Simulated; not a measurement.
# Single-point calculation, with input and output: Cs2LiPdF6 (part 1 of 2)

- system: Cs2LiPdF6 (10 atoms in the cell)
- method: DFT r2SCAN, scalar-relativistic, plane waves, PAW, spin-polarised

The structure derives from a Materials Project entry. Figures and captions count atoms from 1; the log counts them from 0 in places.

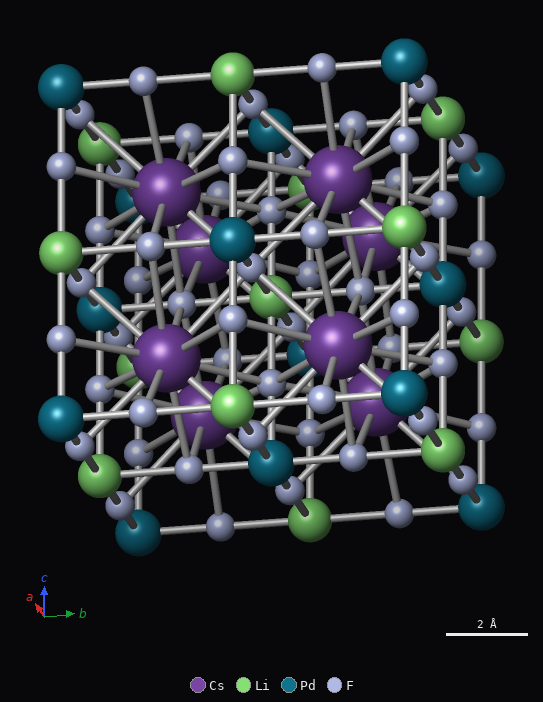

Fig. 1: The input geometry (ball-and-stick view of the cell 4 times as large as that of the calculation, set on its symmetry axes, seen at an oblique angle). An atom can appear more than once, as a periodic image.

**Input**
```yaml
crystal:
  lattice:
    - [0.0, 4.370866, 4.370866]
    - [4.370866, 0.0, 4.370866]
    - [4.370866, 4.370866, 0.0]
  atoms:
    - { symbol: Cs, position: [0.75, 0.75, 0.75] }
    - { symbol: Cs, position: [0.25, 0.25, 0.25] }
    - { symbol: Li, position: [0.5, 0.5, 0.5], spin: 0.01 }
    - { symbol: Pd, position: [0.0, 0.0, 0.0], spin: 0.62 }
    - { symbol: F, position: [0.760581, 0.239419, 0.239419], spin: 0.05 }
    - { symbol: F, position: [0.239419, 0.239419, 0.760581], spin: 0.05 }
    - { symbol: F, position: [0.239419, 0.760581, 0.760581], spin: 0.05 }
    - { symbol: F, position: [0.239419, 0.760581, 0.239419], spin: 0.05 }
    - { symbol: F, position: [0.760581, 0.239419, 0.760581], spin: 0.05 }
    - { symbol: F, position: [0.760581, 0.760581, 0.239419], spin: 0.05 }
magnetization:
  spin_polarized: true
basis:
  ecutwfc: 500
  fft_grid_basis: typed
kpoints:
  mp_grid: { grid: [6, 6, 6] }
hamiltonian:
  xc: r2scan
  pseudopotentials: { kind: paw }
scf:
  occupations: { method: gaussian, width: 0.05 }
output:
  forces: true
  stress: true
  eigenvalues: true
  bader: true
  write_density: true
  volumetric_format: npy
  populations: true
```

Launched with:
```bash
dft run input.yaml --threads 2 --pin off --max-ram 4096MiB --backend cpu --events-out ev --progress --plain --runs-dir out
```

**Output**
```
Engine: dft, aarch64-unknown-linux-gnu
Pseudopotentials: kind: paw
Pseudopotential: Cs, paw, valence charge 9, recommended cutoff 500 eV (meta_gga), Cs.paw
Pseudopotential: Li, paw, valence charge 3, recommended cutoff 500 eV (meta_gga), Li.paw
Pseudopotential: Pd, paw, valence charge 18, recommended cutoff 500 eV (meta_gga), Pd.paw
Pseudopotential: F, paw, valence charge 7, recommended cutoff 500 eV (meta_gga), F.paw
Functional definition: r2SCAN
  parameter k0 = 0.174
  parameter k1 = 0.065
  parameter a1 = 4.9479
  exchange = r2scan_x(k0 = k0, k1 = k1, a1 = a1)
  correlation = r2scan_c
Crystal: 10 atoms, lattice volume = 167.006 Å³
Basis set: ecut = 500 eV, 4279 PW (Γ), exchange–correlation on 192×192×192 points (64 copies of the dense FFT grid, shifted against one another)
Bands: 51, of which v1, the nominal top of the filled ones, is band 41 counted from 1 (40 counted from 0)
Symmetry: 48 space group operations
Space group: Fm-3m (ITA 225), of the structure as read, at distance tolerance 5.5e-5 Å
Magnetic group: BNS 225.116 (UNI 1618), of the structure as read, at distance tolerance 5.5e-5 Å
k-points: 16 of 216
Non-local potential: Cs, projectors of the file, l = 0: 3, l = 1: 2, l = 2: 2, l = 3: 2
Non-local potential: Li, projectors of the file, l = 0: 3, l = 1: 2, l = 2: 1
Non-local potential: Pd, projectors of the file, l = 0: 2, l = 1: 2, l = 2: 2, l = 3: 1
Non-local potential: F, projectors of the file, l = 0: 2, l = 1: 2, l = 2: 1
PAW form: soft (Blöchl's): semilocal exchange-correlation on the pseudo side does not see the compensation charge
PAW frozen core: Cs, regenerated for the run's functional (the file was generated under x = pbe(κ = 0.804, μ = 0.2195149727645171), c = pbe(β = 0.06672455060314922))
PAW frozen core: Pd, regenerated for the run's functional (the file was generated under x = pbe(κ = 0.804, μ = 0.2195149727645171), c = pbe(β = 0.06672455060314922))
PAW frozen core: F, regenerated for the run's functional (the file was generated under x = pbe(κ = 0.804, μ = 0.2195149727645171), c = pbe(β = 0.06672455060314922))
PAW one-centre angular grid: Cs, 302 points (default); XC on 160 Gauss nodes
PAW one-centre angular grid: Li, 302 points (default); XC on 327 of its mesh's 2665 points in the sphere
PAW one-centre angular grid: Pd, 590 points (default); XC on 160 Gauss nodes
PAW one-centre angular grid: F, 302 points (default); XC on 160 Gauss nodes
Initial density: superposition of atomic densities (chi_scale 0.1, normalization cell, long waves kept (reshape's long-wave potential 0.00 eV rms))
Starting moments: Σ|m| = 0.93 μB on 8 of 10 sites
Initial wavefunctions: pseudopotential atomic-orbital guess
Functional: x = r2scan, c = r2scan; τ floored in thin density (d = 2e-4 eV/Å³)
SCF iter   1: F=—  HF=-23433.227755 eV  |F-HF|=—  |Δ(HF+E_count)|=         —  Δρ=6.18e-2 (↑5.38e-2 ↓6.18e-2)  dr2=1.70e1  dr2_τ=6.06e-2  dr2_m=9.76e-2  M=0.956 μB ∫|m|=0.985 μB  β_m=1.00  ethr=3.10e-3  ⟨swp⟩=7.2  Hψ=6844  notcnv=0  defer=22
preconditioner: auto → Kerker (q_TF=auto, 2.418 Å⁻¹)  [metal: Δε(μ)=0.039 eV  Ē_g=13.346 eV  σ=0.050 eV  W_gap=0.42  n_scr=50 (ndim 8)  ℏωp=23.5 eV  f_vac=0.000  D(μ)=5.69/eV (n_scr^D=50)]
spin=Collinear: Kerker preconditioning applied to the charge; magnetization (m = ρ↑ − ρ↓) channel mixes plain (no charge-response kernel on spin).
SCF iter   2: F=—  HF=-23430.438974 eV  |F-HF|=—  |Δ(HF+E_count)|=    2.79e0  Δρ=3.01e-2 (↑2.75e-2 ↓3.01e-2)  dr2=6.39e0  dr2_τ=7.49e-2  dr2_m=2.64e-2  M=1.000 μB ∫|m|=1.060 μB  β_m=0.30  ethr=3.10e-3  ⟨swp⟩=3.2  Hψ=3439  notcnv=0  defer=94  κ⁻¹=1.0e0(r=1)
spin-set hold released at iteration 2 (site moments show no strong build): the magnetisation degrees of freedom join the quasi-Newton model from the next iteration; the mixer history was kept
SCF iter   3: F=—  HF=-23429.562068 eV  |F-HF|=—  |Δ(HF+E_count)|=   8.77e-1  Δρ=1.86e-2 (↑1.52e-2 ↓1.86e-2)  dr2=3.36e0  dr2_τ=1.13e-2  dr2_m=2.00e-2  M=1.000 μB ∫|m|=1.061 μB  β_m=1.20  ethr=3.10e-3  ⟨swp⟩=3.4  Hψ=2755  notcnv=0  defer=99  κ⁻¹=5.1e-2(r=2)
SCF iter   4: F=—  HF=-23428.563752 eV  |F-HF|=—  |Δ(HF+E_count)|=   9.98e-1  Δρ=8.09e-3 (↑8.09e-3 ↓7.80e-3)  dr2=8.32e-1  dr2_τ=5.65e-3  dr2_m=5.00e-3  M=1.000 μB ∫|m|=1.065 μB  β_m=1.20  ethr=3.10e-3  ⟨swp⟩=3.9  Hψ=2790  notcnv=0  defer=99  κ⁻¹=8.3e-3(r=3)
SCF iter   5: F=—  HF=-23428.204628 eV  |F-HF|=—  |Δ(HF+E_count)|=   3.59e-1  Δρ=7.44e-3 (↑6.80e-3 ↓7.44e-3)  dr2=2.49e-1  dr2_τ=3.53e-3  dr2_m=7.62e-4  M=1.000 μB ∫|m|=1.067 μB  β_m=1.20  ethr=1.03e-3  ⟨swp⟩=3.4  Hψ=3267  notcnv=0  defer=99  κ⁻¹=2.8e-3(r=4)
SCF iter   6: F=—  HF=-23428.218867 eV  |F-HF|=—  |Δ(HF+E_count)|=   1.42e-2  Δρ=3.59e-3 (↑3.05e-3 ↓3.59e-3)  dr2=5.78e-2  dr2_τ=8.62e-4  dr2_m=4.72e-4  M=1.000 μB ∫|m|=1.064 μB  β_m=1.20  ethr=3.07e-4  ⟨swp⟩=3.0  Hψ=3274  notcnv=0  defer=99  κ⁻¹=8.7e-4(r=5)
SCF iter   7: F=—  HF=-23428.230502 eV  |F-HF|=—  |Δ(HF+E_count)|=   1.16e-2  Δρ=1.85e-3 (↑1.85e-3 ↓1.71e-3)  dr2=2.24e-2  dr2_τ=2.74e-4  dr2_m=4.97e-5  M=1.000 μB ∫|m|=1.064 μB  β_m=1.20  ethr=7.13e-5  ⟨swp⟩=2.8  Hψ=3000  notcnv=0  defer=99  κ⁻¹=5.1e-4(r=6)
SCF iter   8: F=—  HF=-23428.234432 eV  |F-HF|=—  |Δ(HF+E_count)|=   3.93e-3  Δρ=1.14e-3 (↑9.48e-4 ↓1.14e-3)  dr2=6.33e-3  dr2_τ=8.27e-5  dr2_m=1.27e-4  M=1.000 μB ∫|m|=1.065 μB  β_m=1.20  ethr=2.77e-5  ⟨swp⟩=3.0  Hψ=3027  notcnv=0  defer=99  κ⁻¹=1.2e-4(r=7)
SCF iter   9: F=—  HF=-23428.235627 eV  |F-HF|=—  |Δ(HF+E_count)|=   1.20e-3  Δρ=8.36e-4 (↑8.36e-4 ↓8.32e-4)  dr2=3.25e-3  dr2_τ=5.20e-5  dr2_m=9.83e-6  M=1.000 μB ∫|m|=1.065 μB  β_m=1.20  ethr=7.82e-6  ⟨swp⟩=1.0  Hψ=1533  notcnv=0  defer=99  κ⁻¹=5.1e-5(r=8)
SCF iter  10: F=—  HF=-23428.236076 eV  |F-HF|=—  |Δ(HF+E_count)|=   4.49e-4  Δρ=3.12e-4 (↑2.82e-4 ↓3.12e-4)  dr2=8.16e-4  dr2_τ=1.12e-5  dr2_m=8.59e-6  M=1.000 μB ∫|m|=1.064 μB  β_m=1.20  ethr=4.01e-6  ⟨swp⟩=3.0  Hψ=2606  notcnv=0  defer=99  κ⁻¹=5.9e-5(r=8)
SCF iter  11: F=—  HF=-23428.235933 eV  |F-HF|=—  |Δ(HF+E_count)|=   1.43e-4  Δρ=3.07e-4 (↑3.07e-4 ↓3.03e-4)  dr2=2.92e-4  dr2_τ=7.73e-6  dr2_m=4.85e-7  M=1.000 μB ∫|m|=1.065 μB  β_m=1.20  ethr=1.01e-6  ⟨swp⟩=2.0  Hψ=1565  notcnv=0  defer=99  κ⁻¹=1.8e-5(r=8)
SCF iter  12: F=—  HF=-23428.236248 eV  |F-HF|=—  |Δ(HF+E_count)|=   3.15e-4  Δρ=1.52e-4 (↑1.52e-4 ↓1.49e-4)  dr2=8.76e-5  dr2_τ=2.01e-6  dr2_m=4.43e-7  M=1.000 μB ∫|m|=1.065 μB  β_m=1.20  ethr=3.60e-7  ⟨swp⟩=2.4  Hψ=2780  notcnv=0  defer=99  κ⁻¹=3.5e-5(r=8)
SCF iter  13: F=—  HF=-23428.236156 eV  |F-HF|=—  |Δ(HF+E_count)|=   9.22e-5  Δρ=6.16e-5 (↑6.16e-5 ↓6.07e-5)  dr2=2.66e-5  dr2_τ=3.51e-7  dr2_m=9.91e-8  M=1.000 μB ∫|m|=1.065 μB  β_m=1.20  ethr=1.08e-7  ⟨swp⟩=2.7  Hψ=3129  notcnv=0  defer=99  κ⁻¹=2.8e-5(r=8)
SCF iter  14: F=—  HF=-23428.236169 eV  |F-HF|=—  |Δ(HF+E_count)|=   1.27e-5  Δρ=3.86e-5 (↑3.83e-5 ↓3.86e-5)  dr2=9.58e-6  dr2_τ=1.44e-7  dr2_m=2.54e-7  M=1.000 μB ∫|m|=1.064 μB  β_m=1.20  ethr=3.28e-8  ⟨swp⟩=2.2  Hψ=2349  notcnv=0  defer=99  κ⁻¹=1.2e-4(r=8)
SCF iter  15: F=—  HF=-23428.236173 eV  |F-HF|=—  |Δ(HF+E_count)|=   3.97e-6  Δρ=1.60e-5 (↑1.54e-5 ↓1.60e-5)  dr2=1.13e-6  dr2_τ=2.74e-8  dr2_m=2.14e-8  M=1.000 μB ∫|m|=1.064 μB  β_m=1.20  ethr=1.18e-8  ⟨swp⟩=2.0  Hψ=2804  notcnv=0  defer=99  κ⁻¹=2.7e-5(r=8)
SCF iter  16: F=—  HF=-23428.236172 eV  |F-HF|=—  |Δ(HF+E_count)|=   2.51e-7  Δρ=1.18e-5 (↑1.18e-5 ↓1.17e-5)  dr2=6.28e-7  dr2_τ=1.49e-8  dr2_m=7.24e-9  M=1.000 μB ∫|m|=1.065 μB  β_m=1.20  ethr=1.39e-9  ⟨swp⟩=2.0  Hψ=2207  notcnv=0  defer=99  κ⁻¹=5.3e-5(r=8)
SCF iter  17: F=—  HF=-23428.236173 eV  |F-HF|=—  |Δ(HF+E_count)|=   4.74e-7  Δρ=5.17e-6 (↑4.67e-6 ↓5.17e-6)  dr2=1.10e-7  dr2_τ=2.14e-9  dr2_m=2.98e-9  M=1.000 μB ∫|m|=1.065 μB  β_m=1.20  ethr=7.76e-10  ⟨swp⟩=2.1  Hψ=2617  notcnv=0  defer=99  κ⁻¹=3.0e-5(r=8)
SCF iter  18: F=-23428.236173 eV  HF=-23428.236173 eV  |F-HF|=3.12e-8  |Δ(HF+E_count)|=   5.95e-8  Δρ=3.95e-6 (↑3.74e-6 ↓3.95e-6)  dr2=5.06e-8  dr2_τ=1.54e-9  dr2_m=4.22e-11  M=1.000 μB ∫|m|=1.065 μB  ethr=1.23e-10  ⟨swp⟩=12.5  Hψ=7217  notcnv=0
SCF 1 converged in 18 iterations: F = -23428.236173 eV  dr2 = 5.06e-8
  greatest PAW one-centre occupation: 1.004 electrons in one spin orbital (limit 2), on the Pd atom at site 3 (counted from 0), in its partial waves of l = 0
```

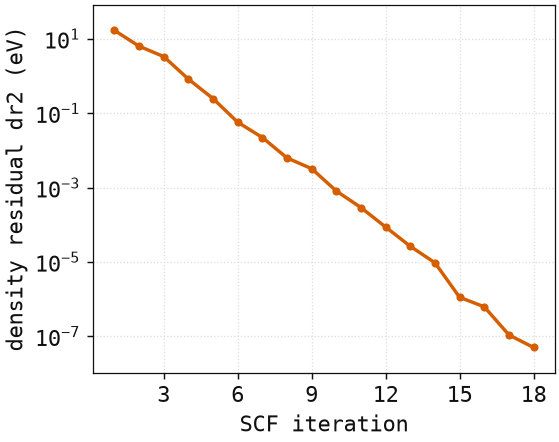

Fig. 2: Convergence of the self-consistent field: density residual dr2 against the SCF iteration. The residual falls at every step.

```
this state was not tested for a lower state beside it, because the mixer in use, unlike msr1, does not test its closes by its own steps (another_mixer; see scf.mixing.algorithm and scf.lower_state_search)
SCF converged after 18 iterations
Magnetization: 1.0000 μB (41.0000 up, 40.0000 down)
Absolute magnetization: 1.0655 μB (∫|ρ↑−ρ↓|, with the PAW one-centre terms)
Spin contamination: 0.0153 ħ² per cell (⟨S²⟩ above its minimum at these occupations)
Per-site moments (μB) at R_I (Å): [(0.00013370672812625234, 1.275471769078549), (0.00013370672812631958, 1.2754717690785495), (0.006458588337205865, 0.9396458223454498), (0.7026365620228846, 0.86333640265455), (0.03484633155064931, 0.86333640265455), (0.034846331550649264, 0.86333640265455), (0.03484633155064933, 0.8633364026545504), (0.03484633155064938, 0.86333640265455), (0.0348463315506494, 0.8633364026545504), (0.03484633155064931, 0.8633364026545504)]
Free energy (F): -23428.236173 eV
Harris-Foulkes:  -23428.236173 eV  (|F-HF|=3.12e-8)
Internal energy: -23428.227068 eV  (E = F + TS)
E sigma→0 (E₀):  -23428.231620 eV
Entropy (-TS):   -0.009105 eV (-0.911 meV/atom)
Fermi energy:    4.602868 eV
--- Per-component energies (eV) ---
  E_band       = -779.615188
  E_kinetic    = 2057.163213
  E_local      = -7918.989246  (includes V_loc(G=0)·N_el)
  E_nonlocal   = 680.797355
  E_hartree    = 3174.283830
  E_xc         = -970.637158
  E_vxc        = -1218.384640  (∫ρ·V_xc dr)
  E_paw        = -15193.672921  (= ΣΔE_a)
  E_vpaw       = -811.104803  (= ΣTr[D̂ρ^β])
  E_aug_tail   = 0.005893  (compensation charges beyond the density's cutoff)
  E_vtau       = 82.330477  (kinetic-family band-sum trace: ∫τ·v_τ [+ j·A + Jᵃ·Aᵃ] dr)
  E_ewald      = -5256.637357
  E_core_change = -0.540677  (= ΣΔE_core)
  E_smearing   = -0.009105  (= −TS)
  E_closure    = -0.000000  (closes the sum)
  Σ components = -23428.236173   (vs F -23428.236173, Δ=0.00e0)
```

Cost: the run behind this (10 atoms in its input) took 1.8 min on 2 threads of Arm Neoverse N1, with a peak memory of 1.1 GiB. The host was shared, so the time is rough. The program was a development build.
